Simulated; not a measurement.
# Electron–phonon coupling in MoP

MoP, hexagonal, space group P6̄m2 (No. 187), a = 3.241 Å and c = 3.194 Å. Computed with PBE: phonons by linear response on 6 × 6 × 6 wavevectors and couplings interpolated to a 36 × 36 × 32 mesh, at the computed lattice constants.

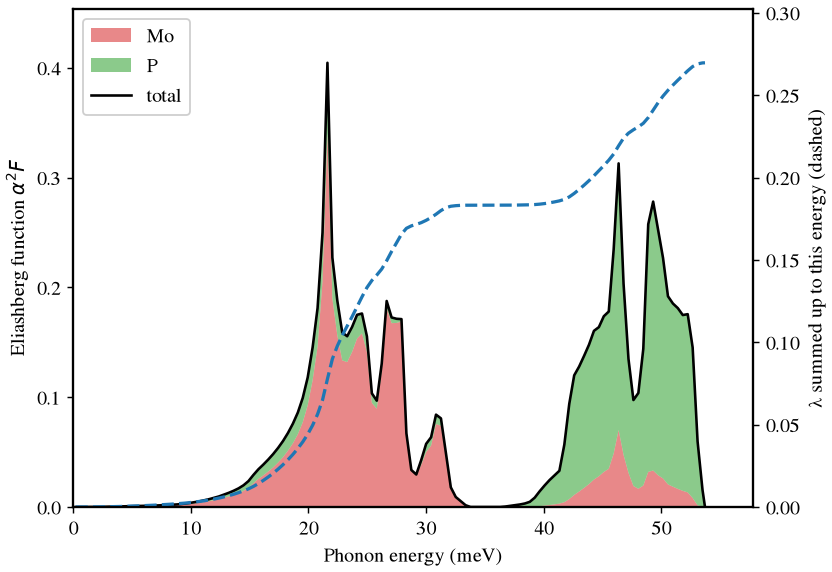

α²F counts the phonons at each energy, weighted by how strongly they scatter electrons at the Fermi level; λ is twice the integral of α²F(ω)/ω. The dashed line ends at λ = 0.27. Half of it comes from phonons under 25.1 meV. Mo accounts for 62 % of λ. The logarithmic mean of the phonon energies, weighted by the coupling, is 27.9 meV.

Cost of the run (DFPT phonons and electron-phonon coupling, PBE, MoP, 2 atoms, k-mesh 18×18×18, cutoff 420 eV, q-mesh 6×6×6, dense mesh 36×36×32): 3.7 min of wall time on 1 × NVIDIA GB200 (shared by up to 2 runs) with 16 threads of Arm Neoverse V2, shared host.
